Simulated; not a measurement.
# PC5: from a guess to a relaxed structure, part 3 of 3

Where does this trial cell of PC5 go when cell and atoms are let free?

DFT PBE, scalar-relativistic, plane waves, PAW.

**6. Spin check on a coarse mesh**

Contents of input.yaml:

```yaml
crystal:
  lattice:
    - [4.7183848656, 0.0, 0.0]
    - [-2.3591924328, 4.0862411584, 0.0]
    - [0.0, 0.0, 2.3562586925]
  atoms:
    - { symbol: P, position: [0.0, 0.0, 0.0] }
    - { symbol: C, position: [0.6666666667, 0.3333333333, 0.0], spin: 1.0 }
    - { symbol: C, position: [0.5, 0.0, 0.5], spin: 1.0 }
    - { symbol: C, position: [0.5, 0.5, 0.5], spin: 1.0 }
    - { symbol: C, position: [0.0, 0.5, 0.5], spin: 1.0 }
    - { symbol: C, position: [0.3333333333, 0.6666666667, 0.0], spin: 1.0 }
basis:
  ecutwfc: 420
kpoints:
  mp_grid: { grid: [6, 6, 8] }
hamiltonian:
  xc: pbe
scf:
  occupations: { method: gaussian, width: 0.1 }
  lower_state_search: "off"
output:
  forces: true
  stress: true
  eigenvalues: true
  populations: true
magnetization:
  spin_polarized: true
```

On the command line:

```
$ dft run input.yaml --threads 1 --pin off --max-ram 2560MiB --backend cpu --events-out ev --progress --plain --runs-dir out
```

What it wrote, shortened:

```text
[...]
SCF converged after 17 iterations
Magnetization: 0.0000 μB (12.5000 up, 12.5000 down)
Absolute magnetization: 0.0000 μB (∫|ρ↑−ρ↓|, with the PAW one-centre terms)
Spin contamination: 0.0000 ħ² per cell (⟨S²⟩ above its minimum at these occupations)
[...]
        0.000000       0.000000      -0.003099
  P = ⅓ Tr σ = 0.0343 GPa (0.343 kbar)
--- Band table (eV; the first three rows and the last of 70) ---
[... band rows left out ...]
[...]
--- Löwdin populations: 6 sites ---
  site symbol       q [e]    m [muB]
     0      P      4.5059     0.0000
     1      C      4.0500    -0.0000
     2      C      4.0605     0.0000
     3      C      4.0605     0.0000
     4      C      4.0605     0.0000
     5      C      4.0500    -0.0000
  spilling = 0.008501 (of n_electrons = 25.000000)
```

It took 9.5 s on 1 thread of Arm Neoverse V1, shared host; peak memory 0.32 GiB.

By site:

```tsv
atom	Löwdin electrons
P1	4.51
C2	4.05
C3	4.06
C4	4.06
C5	4.06
C6	4.05
```

The Löwdin counts miss 0.21 of the 25 electrons, which the atomic orbitals do not span, so they are no charges.

The same cell is solved with trial moments on C. The largest site moment that stays is 0.00 μB and the cell's total 0.00 μB. The workflow keeps spin only above 0.25 μB on a site, so the next run goes without spin.

**7. Relaxation on the finer mesh**

The end of the coarse run is made exact in the group found at a tolerance of 0.06 Å and reduced to its primitive cell.

Contents of input.yaml:

```yaml
crystal:
  lattice:
    - [4.7183848656, 0.0, 0.0]
    - [-2.3591924328, 4.0862411584, 0.0]
    - [0.0, 0.0, 2.3562586925]
  atoms:
    - { symbol: P, position: [0.0, 0.0, 0.0] }
    - { symbol: C, position: [0.6666666667, 0.3333333333, 0.0] }
    - { symbol: C, position: [0.5, 0.0, 0.5] }
    - { symbol: C, position: [0.5, 0.5, 0.5] }
    - { symbol: C, position: [0.0, 0.5, 0.5] }
    - { symbol: C, position: [0.3333333333, 0.6666666667, 0.0] }
basis:
  ecutwfc: 420
kpoints:
  mp_grid: { grid: [12, 12, 16] }
hamiltonian:
  xc: pbe
scf:
  occupations: { method: gaussian, width: 0.1 }
output:
  forces: true
  stress: true
  eigenvalues: true
  write_density: true
  write_potential: true
  elf: true
  volumetric_format: npy
relax:
  adjacent_minimum: "off"
  f_tol: 0.01
  max_steps: 80
  cell: { stress_tol: 0.05 }
```

On the command line:

```
$ dft run input.yaml --threads 1 --pin off --max-ram 2560MiB --backend cpu --events-out ev --progress --plain --runs-dir out
```

What it wrote:

```text
Warning: RAYON_NUM_THREADS=1 ignored (pool sized by the plan → 1); use --threads N
[... 9 set-up lines as earlier in the session ...]
Crystal: 6 atoms, lattice volume = 45.430 Å³
Basis set: ecut = 420 eV, 877 PW (Γ), exchange–correlation on 64×64×32 points (8 copies of the dense FFT grid, shifted against one another)
Bands: 19, of which v1, the nominal top of the filled ones, is band 13 counted from 1 (12 counted from 0)
[... 1 set-up line as earlier in the session ...]
Space group: P6/mmm (ITA 191), of the structure as read, at distance tolerance 3.6e-5 Å
k-points: 171 of 2304
[... 8 set-up lines as earlier in the session ...]
SCF iter   1: F=—  HF=-1991.921999 eV  |F-HF|=—  |Δ(HF+E_count)|=         —  Δρ=8.39e-3  dr2=7.56e-2  ethr=1.77e-3  ⟨swp⟩=5.5  Hψ=16828  notcnv=0  defer=2
preconditioner: auto → none  [metal: Δε(μ)=0.018 eV  Ē_g=10.776 eV  σ=0.100 eV  W_gap=0.10  n_scr=6 (ndim 8)  ℏωp=27.5 eV  f_vac=0.000  D(μ)=2.19/eV (n_scr^D=14)  sad-step TF]
SCF iter   2: F=—  HF=-1991.918197 eV  |F-HF|=—  |Δ(HF+E_count)|=   3.80e-3  Δρ=6.30e-3  dr2=5.11e-2  ethr=3.02e-4  ⟨swp⟩=1.0  Hψ=4617  notcnv=0  defer=5
SCF iter   3: F=—  HF=-1991.909614 eV  |F-HF|=—  |Δ(HF+E_count)|=   8.58e-3  Δρ=1.74e-3  dr2=3.07e-3  ethr=2.05e-4  ⟨swp⟩=1.1  Hψ=3038  notcnv=0  defer=6
SCF iter   4: F=—  HF=-1991.908983 eV  |F-HF|=—  |Δ(HF+E_count)|=   6.31e-4  Δρ=4.30e-4  dr2=4.60e-5  ethr=1.23e-5  ⟨swp⟩=2.0  Hψ=3745  notcnv=0  defer=6
SCF iter   5: F=—  HF=-1991.909042 eV  |F-HF|=—  |Δ(HF+E_count)|=   5.90e-5  Δρ=7.47e-5  dr2=1.70e-6  ethr=1.84e-7  ⟨swp⟩=2.2  Hψ=5074  notcnv=0  defer=7
SCF iter   6: F=-1991.909042 eV  HF=-1991.909042 eV  |F-HF|=2.16e-8  |Δ(HF+E_count)|=   2.48e-7  Δρ=2.00e-5  dr2=8.36e-8  ethr=4.00e-10  ⟨swp⟩=10.0  Hψ=22398  notcnv=0
SCF 1 converged in 6 iterations: F = -1991.909042 eV  dr2 = 8.36e-8
relax step   1: F+E_penalty+E_count = -1991.90904181 eV  Δ(F+E_penalty+E_count) = +0.000e0 eV  max|allowed force component| = 7.401e-17 eV/Å  Δτ_max = 0.0000 Å  P = +1.301 GPa  Ω = 45.430 Å³  (6 SCF iters, dr2 threshold 1.00e-7 eV, accepted)
Crystal: 6 atoms, lattice volume = 45.196 Å³
Basis set: ecut = 420 eV, 855 PW (Γ), exchange–correlation on 64×64×32 points (8 copies of the dense FFT grid, shifted against one another)
[... 2 set-up lines as earlier in the session ...]
iter 1 solved again at ethr=1.94e-5 eV; its pass at ethr=3.10e-3 eV (dr2=4.84e-3 eV) is discarded
SCF iter   1: F=—  HF=-1991.931699 eV  |F-HF|=—  |Δ(HF+E_count)|=         —  Δρ=2.77e-3  dr2=4.98e-3  ethr=1.94e-5  ⟨swp⟩=1.6  Hψ=22307  notcnv=0
preconditioner: auto → none  [metal: Δε(μ)=0.010 eV  Ē_g=10.780 eV  σ=0.100 eV  W_gap=0.06  n_scr=6 (ndim 8)  ℏωp=27.6 eV  f_vac=0.000  D(μ)=1.88/eV (n_scr^D=14)]
SCF iter   2: F=—  HF=-1991.930872 eV  |F-HF|=—  |Δ(HF+E_count)|=   8.27e-4  Δρ=1.13e-3  dr2=7.41e-4  ethr=1.94e-5  ⟨swp⟩=1.0  Hψ=3273  notcnv=0
SCF iter   3: F=—  HF=-1991.930752 eV  |F-HF|=—  |Δ(HF+E_count)|=   1.20e-4  Δρ=2.60e-4  dr2=3.08e-5  ethr=2.96e-6  ⟨swp⟩=1.6  Hψ=3918  notcnv=0
SCF iter   4: F=—  HF=-1991.930773 eV  |F-HF|=—  |Δ(HF+E_count)|=   2.07e-5  Δρ=5.12e-5  dr2=6.57e-7  ethr=1.23e-7  ⟨swp⟩=2.4  Hψ=4961  notcnv=0
iter 5 did not close the SCF: its close was put off for the readings that it lacked (scf_convergence_deferred on its scf_iter line)
SCF iter   5: F=-1991.930773 eV  HF=-1991.930773 eV  |F-HF|=2.00e-8  |Δ(HF+E_count)|=   2.23e-7  Δρ=7.91e-6  dr2=2.91e-8  ethr=2.63e-9  ⟨swp⟩=2.3  Hψ=5322  notcnv=0
SCF iter   6: F=-1991.930773 eV  HF=-1991.930773 eV  |F-HF|=2.01e-10  |Δ(HF+E_count)|=   2.95e-9  Δρ=1.25e-6  dr2=4.83e-10  ethr=1.16e-10  ⟨swp⟩=5.2  Hψ=17153  notcnv=0
SCF 2 converged in 6 iterations: F = -1991.930773 eV  dr2 = 4.83e-10
relax step   2: F+E_penalty+E_count = -1991.93077315 eV  Δ(F+E_penalty+E_count) = -2.173e-2 eV  max|allowed force component| = 1.449e-16 eV/Å  Δτ_max = 0.0000 Å  P = +0.868 GPa  Ω = 45.196 Å³  energy of the carried Pulay correction = +7.718e-4 eV  (6 SCF iters, dr2 threshold 6.00e-7 eV, accepted)
Crystal: 6 atoms, lattice volume = 45.346 Å³
iter 1 solved again at ethr=2.37e-6 eV; its pass at ethr=3.10e-3 eV (dr2=5.91e-4 eV) is discarded
SCF iter   1: F=—  HF=-1991.938803 eV  |F-HF|=—  |Δ(HF+E_count)|=         —  Δρ=9.94e-4  dr2=6.24e-4  ethr=2.37e-6  ⟨swp⟩=2.2  Hψ=21668  notcnv=0
preconditioner: auto → none  [metal: Δε(μ)=0.015 eV  Ē_g=10.768 eV  σ=0.100 eV  W_gap=0.08  n_scr=6 (ndim 8)  ℏωp=27.6 eV  f_vac=0.000  D(μ)=1.74/eV (n_scr^D=6)]
SCF iter   2: F=—  HF=-1991.938702 eV  |F-HF|=—  |Δ(HF+E_count)|=   1.01e-4  Δρ=4.08e-4  dr2=9.55e-5  ethr=2.37e-6  ⟨swp⟩=1.1  Hψ=3279  notcnv=0
SCF iter   3: F=—  HF=-1991.938715 eV  |F-HF|=—  |Δ(HF+E_count)|=   1.25e-5  Δρ=1.04e-4  dr2=5.41e-6  ethr=3.82e-7  ⟨swp⟩=1.6  Hψ=3841  notcnv=0
iter 4 did not close the SCF: its close was put off for the readings that it lacked (scf_convergence_deferred on its scf_iter line)
SCF iter   4: F=-1991.938714 eV  HF=-1991.938714 eV  |F-HF|=2.12e-8  |Δ(HF+E_count)|=   9.17e-7  Δρ=1.81e-5  dr2=1.05e-7  ethr=2.16e-8  ⟨swp⟩=2.3  Hψ=4902  notcnv=0
iter 5 did not close the SCF: its close was put off for the readings that it lacked (scf_convergence_deferred on its scf_iter line)
SCF iter   5: F=-1991.938714 eV  HF=-1991.938714 eV  |F-HF|=5.23e-9  |Δ(HF+E_count)|=   3.02e-8  Δρ=3.95e-6  dr2=7.55e-9  ethr=4.19e-10  ⟨swp⟩=2.4  Hψ=5338  notcnv=0
SCF iter   6: F=-1991.938714 eV  HF=-1991.938714 eV  |F-HF|=1.09e-10  |Δ(HF+E_count)|=  8.43e-10  Δρ=7.31e-7  dr2=1.92e-10  ethr=3.02e-11  ⟨swp⟩=5.0  Hψ=16406  notcnv=0
SCF 3 converged in 6 iterations: F = -1991.938714 eV  dr2 = 1.92e-10
relax step   3: F+E_penalty+E_count = -1991.93871366 eV  Δ(F+E_penalty+E_count) = -7.941e-3 eV  max|allowed force component| = 2.035e-16 eV/Å  Δτ_max = 0.0000 Å  P = +0.677 GPa  Ω = 45.346 Å³  energy of the carried Pulay correction = +2.746e-4 eV  (6 SCF iters, dr2 threshold 6.00e-7 eV, accepted)
[... 13 lines left out ...]
relax step   4: F+E_penalty+E_count = -1991.93867476 eV  Δ(F+E_penalty+E_count) = +3.890e-5 eV  max|allowed force component| = 1.110e-16 eV/Å  Δτ_max = 0.0000 Å  P = +0.223 GPa  Ω = 45.437 Å³  energy of the carried Pulay correction = -3.208e-5 eV  (6 SCF iters, dr2 threshold 6.00e-7 eV, accepted)
[... 13 lines left out ...]
relax step   5: F+E_penalty+E_count = -1991.93856032 eV  Δ(F+E_penalty+E_count) = +1.144e-4 eV  max|allowed force component| = 1.480e-16 eV/Å  Δτ_max = 0.0000 Å  P = +0.001 GPa  Ω = 45.482 Å³  energy of the carried Pulay correction = -1.801e-4 eV  (6 SCF iters, dr2 threshold 3.20e-7 eV, accepted)
[... 16 lines left out ...]
relax step   6: F+E_penalty+E_count = -1991.93898527 eV  Δ(F+E_penalty+E_count) = -4.250e-4 eV  max|allowed force component| = 1.820e-16 eV/Å  Δτ_max = 0.0000 Å  P = +0.015 GPa  Ω = 45.482 Å³  stress off target by 1.09e-1 GPa  SCF on the basis re-selected at this cell (its energy is not comparable with the rows above)  (8 SCF iters)
[... 15 lines left out ...]
relax step   7: F+E_penalty+E_count = -1991.93898342 eV  Δ(F+E_penalty+E_count) = +1.855e-6 eV  max|allowed force component| = 8.943e-17 eV/Å  Δτ_max = 0.0000 Å  P = +0.001 GPa  Ω = 45.483 Å³  energy of the carried Pulay correction = -4.020e-6 eV  (6 SCF iters, accepted)
iter 1 solved again at ethr=1.16e-7 eV; its pass at ethr=3.10e-3 eV (dr2=2.91e-5 eV) is discarded
SCF iter   1: F=—  HF=-1991.938968 eV  |F-HF|=—  |Δ(HF+E_count)|=         —  Δρ=1.30e-6  dr2=2.12e-10  ethr=1.16e-7  ⟨swp⟩=3.0  Hψ=25191  notcnv=0
eigensolver tolerance schedule: the retry pair's looser diagonalisation over-reported the residual by 137512.37 of it (diagonalisation noise at an unbounded share of the residual, at the tolerance the schedule requests for it); recorded, not acted on — ethr = c·dr2/N_el stays at c = 1.0e-1
SCF iter   2: F=—  HF=-1991.938995 eV  |F-HF|=—  |Δ(HF+E_count)|=   2.65e-5  Δρ=5.98e-7  dr2=6.56e-11  ethr=1.00e-12  ⟨swp⟩=3.6  Hψ=7842  notcnv=0
iter 3 did not close the SCF: its close was put off for the readings that it lacked (scf_convergence_deferred on its scf_iter line)
SCF iter   3: F=-1991.938995 eV  HF=-1991.938995 eV  |F-HF|=1.66e-11  |Δ(HF+E_count)|=  1.43e-11  Δρ=3.88e-7  dr2=2.12e-11  ethr=1.00e-12  ⟨swp⟩=1.0  Hψ=3249  notcnv=0
iter 4 did not close the SCF: its close was put off for the readings that it lacked (scf_convergence_deferred on its scf_iter line)
SCF iter   4: F=-1991.938995 eV  HF=-1991.938995 eV  |F-HF|=4.55e-13  |Δ(HF+E_count)|=  2.11e-11  Δρ=4.71e-8  dr2=4.72e-13  ethr=1.00e-12  ⟨swp⟩=1.0  Hψ=3249  notcnv=0
iter 5 did not close the SCF: its close was put off for the readings that it lacked (scf_convergence_deferred on its scf_iter line)
SCF iter   5: F=-1991.938995 eV  HF=-1991.938995 eV  |F-HF|=1.14e-12  |Δ(HF+E_count)|=  9.09e-13  Δρ=2.47e-8  dr2=1.06e-13  ethr=1.00e-12  ⟨swp⟩=1.0  Hψ=3249  notcnv=0
iter 6 did not close the SCF: its close was put off for the readings that it lacked (scf_convergence_deferred on its scf_iter line)
SCF iter   6: F=-1991.938995 eV  HF=-1991.938995 eV  |F-HF|=0.00e0  |Δ(HF+E_count)|=  4.55e-13  Δρ=1.29e-8  dr2=2.87e-14  ethr=1.00e-12  ⟨swp⟩=1.0  Hψ=3249  notcnv=0
SCF iter   7: F=-1991.938995 eV  HF=-1991.938995 eV  |F-HF|=2.27e-13  |Δ(HF+E_count)|=  2.27e-13  Δρ=6.46e-9  dr2=7.18e-15  ethr=1.00e-12  ⟨swp⟩=2.1  Hψ=9190  notcnv=0
SCF 8 converged in 7 iterations: F = -1991.938995 eV  dr2 = 7.18e-15
relax step   8: F+E_penalty+E_count = -1991.93899492 eV  Δ(F+E_penalty+E_count) = -1.150e-5 eV  max|allowed force component| = 1.480e-16 eV/Å  Δτ_max = 0.0000 Å  P = +0.001 GPa  Ω = 45.483 Å³  stress off target by 2.25e-3 GPa  SCF on the basis re-selected at this cell (its energy is not comparable with the rows above)  (7 SCF iters)
basis re-selected at this cell: Δ(F+E_penalty+E_count) = -1.150e-5 eV, ΔP = +0.000 GPa vs the last step (what re-selecting the basis moved, of the pressure what is left beyond the Pulay correction that the steps carried, after the strain that the cell walked since its last selection, with what the two solves' SCF thresholds leave and, on support functions, any second-order correction that the steps lacked; it is no measure of the basis error at this ecutwfc). This SCF's stress stands 2.25e-3 GPa from its target on what of the cell is left free (relax.cell.stress_tol is 5.00e-2 GPa) and its largest allowed force component is 1.48e-16 eV/Å (relax.f_tol is 1.00e-2 eV/Å): within both
SCF converged after 7 iterations
Free energy (F): -1991.938995 eV
Harris-Foulkes:  -1991.938995 eV  (|F-HF|=2.27e-13)
Internal energy: -1991.930322 eV  (E = F + TS)
E sigma→0 (E₀):  -1991.934658 eV
Entropy (-TS):   -0.008673 eV (-1.446 meV/atom)
Fermi energy:    12.174727 eV
--- Per-component energies (eV) ---
  E_band       = 113.407181
  E_kinetic    = 488.122762
  E_local      = -319.423698  (includes V_loc(G=0)·N_el)
  E_nonlocal   = 170.847545
  E_hartree    = 79.620290
  E_xc         = -297.015386
  E_vxc        = -352.789826  (∫ρ·V_xc dr)
  E_paw        = -1058.896843  (= ΣΔE_a)
  E_vpaw       = -32.590209  (= ΣTr[D̂ρ^β])
  E_aug_tail   = 0.000026  (compensation charges beyond the density's cutoff)
  E_ewald      = -1055.185018
  E_smearing   = -0.008673  (= −TS)
  E_closure    = -0.000000  (closes the sum)
  Σ components = -1991.938995   (vs F -1991.938995, Δ=0.00e0)
--- Forces (eV/Å), atoms counted from 1 ---
  atom   1  P      0.00000000     0.00000000     0.00000000
  atom   2  C      0.00000000     0.00000000     0.00000000
  atom   3  C      0.00000000     0.00000000     0.00000000
  atom   4  C      0.00000000     0.00000000     0.00000000
  atom   5  C     -0.00000000     0.00000000     0.00000000
  atom   6  C     -0.00000000    -0.00000000    -0.00000000
  max |Σ_I F_I| component: 2.37e-30 eV/Å
--- Stress (GPa, compression-positive) ---
        0.002247       0.000000       0.000000
        0.000000       0.002247       0.000000
        0.000000       0.000000      -0.002020
  P = ⅓ Tr σ = 0.0008 GPa (0.008 kbar)
--- Band table (eV; the first three rows and the last of 171) ---
  k-point 0: bands = ["-7.7103", "-2.4855", "-0.5378", "-0.5378", "0.5669", "3.0422", "3.0422", "9.3606", "10.6574", "10.6574", "14.1403", "14.4439", "15.3396", "15.3396", "15.3920", "17.1658", "17.1658", "18.6488", "18.6488"]
  k-point 1: bands = ["-7.6251", "-2.4052", "-0.4572", "-0.4572", "0.6581", "3.1355", "3.1355", "8.7937", "10.7413", "10.7413", "13.8143", "14.1872", "14.7578", "14.7578", "15.6596", "17.1006", "17.1006", "18.9735", "18.9998"]
  k-point 2: bands = ["-7.3698", "-2.1652", "-0.2160", "-0.2160", "0.9313", "3.4150", "3.4150", "7.4339", "10.9904", "10.9904", "12.3965", "13.4715", "13.4715", "14.3223", "16.1731", "16.8432", "16.8432", "17.0984", "19.6449"]
  k-point 170: bands = ["-0.9935", "-0.9935", "-0.2566", "-0.2566", "2.4058", "2.8803", "6.6061", "7.2247", "8.1698", "8.1698", "8.8533", "8.8533", "12.8210", "13.2378", "13.2378", "13.5233", "13.7500", "14.3558", "14.3558"]
--- Relaxed structure (6 steps of the walk, 6 accepted, 2 SCFs on fresh bases) ---
  F+E_penalty+E_count = -1991.93899492 eV   max|allowed force component| = 1.480e-16 eV/Å   (the final SCF, on the basis selected at the relaxed cell)
  cell:  # Å, volume = 45.4828 Å³
    - [4.690017283990622, 6.791345182457816e-34, 0.0]
    - [-2.345008641995311, 4.061674112123974, 0.0]
    - [0.0, 0.0, 2.387635073324029]
  atoms:
    - { symbol: P, position: [-3.6908581247491466e-35, 1.2601281957928555e-35, 0.0] }
    - { symbol: C, position: [0.6666666666666667, 0.3333333333333333, 0.0] }
    - { symbol: C, position: [0.5, -1.145571087084392e-36, 0.5] }
    - { symbol: C, position: [0.5, 0.49999999999999994, 0.5] }
    - { symbol: C, position: [-2.7755575615628914e-17, 0.49999999999999994, 0.5] }
    - { symbol: C, position: [0.3333333333333333, 0.6666666666666667, 0.0] }
```

Wall time 85 s (1 thread of Arm Neoverse V1, shared host); peak memory 0.41 GiB.

The steps of the relaxation:

| step | energy from step 1 (eV/cell) | largest force component (eV/Å) | pressure (GPa) | volume (Å³) |
| --- | --- | --- | --- | --- |
| 1 | 0.0000 | 0.0000 | 1.30 | 45.43 |
| 2 | -0.0217 | 0.0000 | 0.87 | 45.20 |
| 3 | -0.0297 | 0.0000 | 0.68 | 45.35 |
| 4 | -0.0296 | 0.0000 | 0.22 | 45.44 |
| 5 | -0.0295 | 0.0000 | 0.00 | 45.48 |
| 6 | -0.0299 | 0.0000 | 0.01 | 45.48 |
| 7 | -0.0299 | 0.0000 | 0.00 | 45.48 |
| 8 | -0.0300 | 0.0000 | 0.00 | 45.48 |

Step 1 is the start. Steps 6, 8 each repeat the geometry before them on a plane-wave basis chosen anew, so the energy can jump there without any move.

|  | before | after | change |
| --- | --- | --- | --- |
| a (Å) | 4.718 | 4.690 | -0.6 % |
| b (Å) | 4.718 | 4.690 | -0.6 % |
| c (Å) | 2.356 | 2.388 | +1.3 % |
| volume (Å³/atom) | 7.57 | 7.58 | +0.1 % |
| shortest distance (Å) | 1.801 | 1.805 | +0.2 % |
| space group (0.01 Å) | P6/mmm | P6/mmm | same |

Forces and stress were held to the start's 24 operations: a distortion of lower symmetry was not tested.

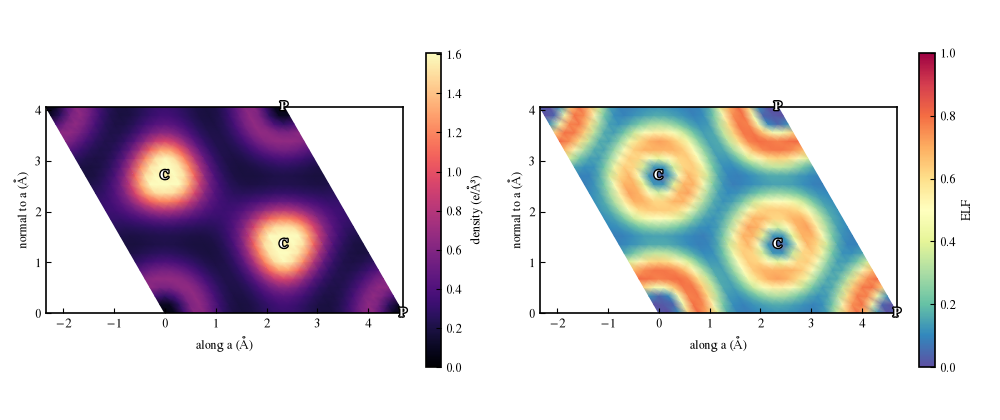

Density (left) and ELF (right) in a lattice plane of the grid's cell (edges 4.69 and 4.69 Å, at 0.000 of the third edge), which holds P and C. Only atoms in the plane are labelled. Both are smooth fields of the valence electrons: close to the nuclei they are not physical.

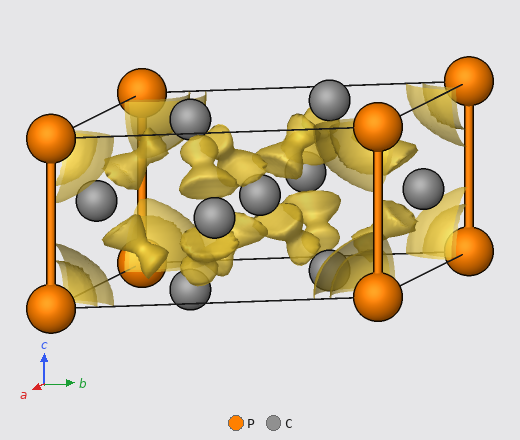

Surface of ELF = 0.75, drawn in one cell.

Outside the cores ELF peaks at 0.82 on the C–C line, 0.7 Å from C; 0.81 in the shell around P, 0.8 Å from P.

**8. Summary of results**

The summary covers parts 1 to 3. Changes of volume or cell count from the first structure of part 1.

```
                              quantity                                                                       value
symmetry at the end (tolerance 0.05 Å)                                                space group P6/mmm (No. 191)
                     conventional cell  a = 4.690 Å, b = 4.690 Å, c = 2.388 Å, α = 90.00°, β = 90.00°, γ = 120.00°
                                volume                                                                7.58 Å³/atom
     energy over the elements, black P                                                               +3.08 eV/atom
                       gap on the mesh                                                                none (metal)
```

**Reading.** The space group P6/mmm (No. 191) is kept, and the volume per atom shrinks by 41.2 % from the first guess. The formation energy is positive, so the separate elements lie lower. No finished test with a distortion of lower symmetry is shown, so the end may be a saddle point. Other magnetic orders were not searched.
